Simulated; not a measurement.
# Dielectric function of CdSe

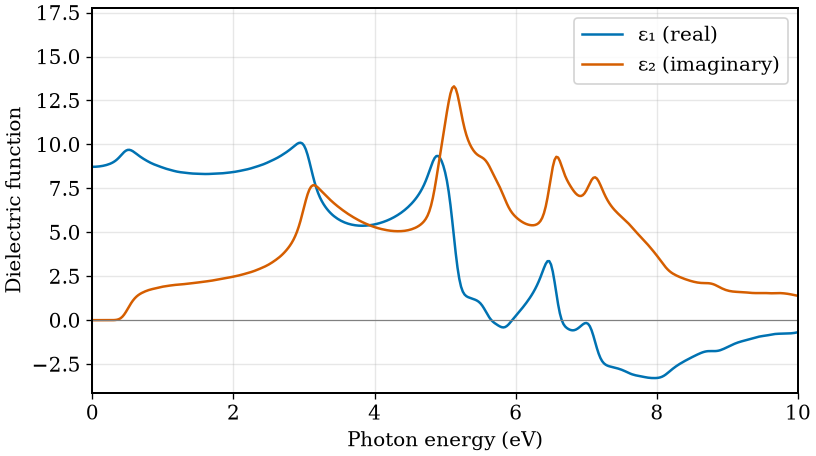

CdSe, cubic, space group F4̄3m (No. 216), with a = 6.083 Å. The program computed the response with PBEsol, from independent transitions between the bands, on a mesh of 10 × 10 × 10 k-points with the bands interpolated in between, with Gaussian lines of 0.17 eV full width.

The curve of ε₁ starts from ε∞ = 8.72, which gives a refractive index of 2.95 for light well below the gap. ε₂ is largest at 5.1 eV, where it reaches 13.3, with further clear peaks at 3.1, 6.6 and 7.1 eV. ε₁ first turns negative at 5.7 eV. The smallest vertical gap is 0.48 eV.

The attraction between electron and hole is left out; it would move strength to lower energies. Local fields are left out too. The gap of PBEsol is as a rule too small: direct transitions that show just above it here may need more energy in the real crystal.

The run (SCF, optical response and bands, PBEsol, CdSe, 2 atoms, k-mesh 6×6×6, cutoff 420 eV, dense mesh 10×10×10) took 13 s on 4 threads of Arm Neoverse V1, shared host.
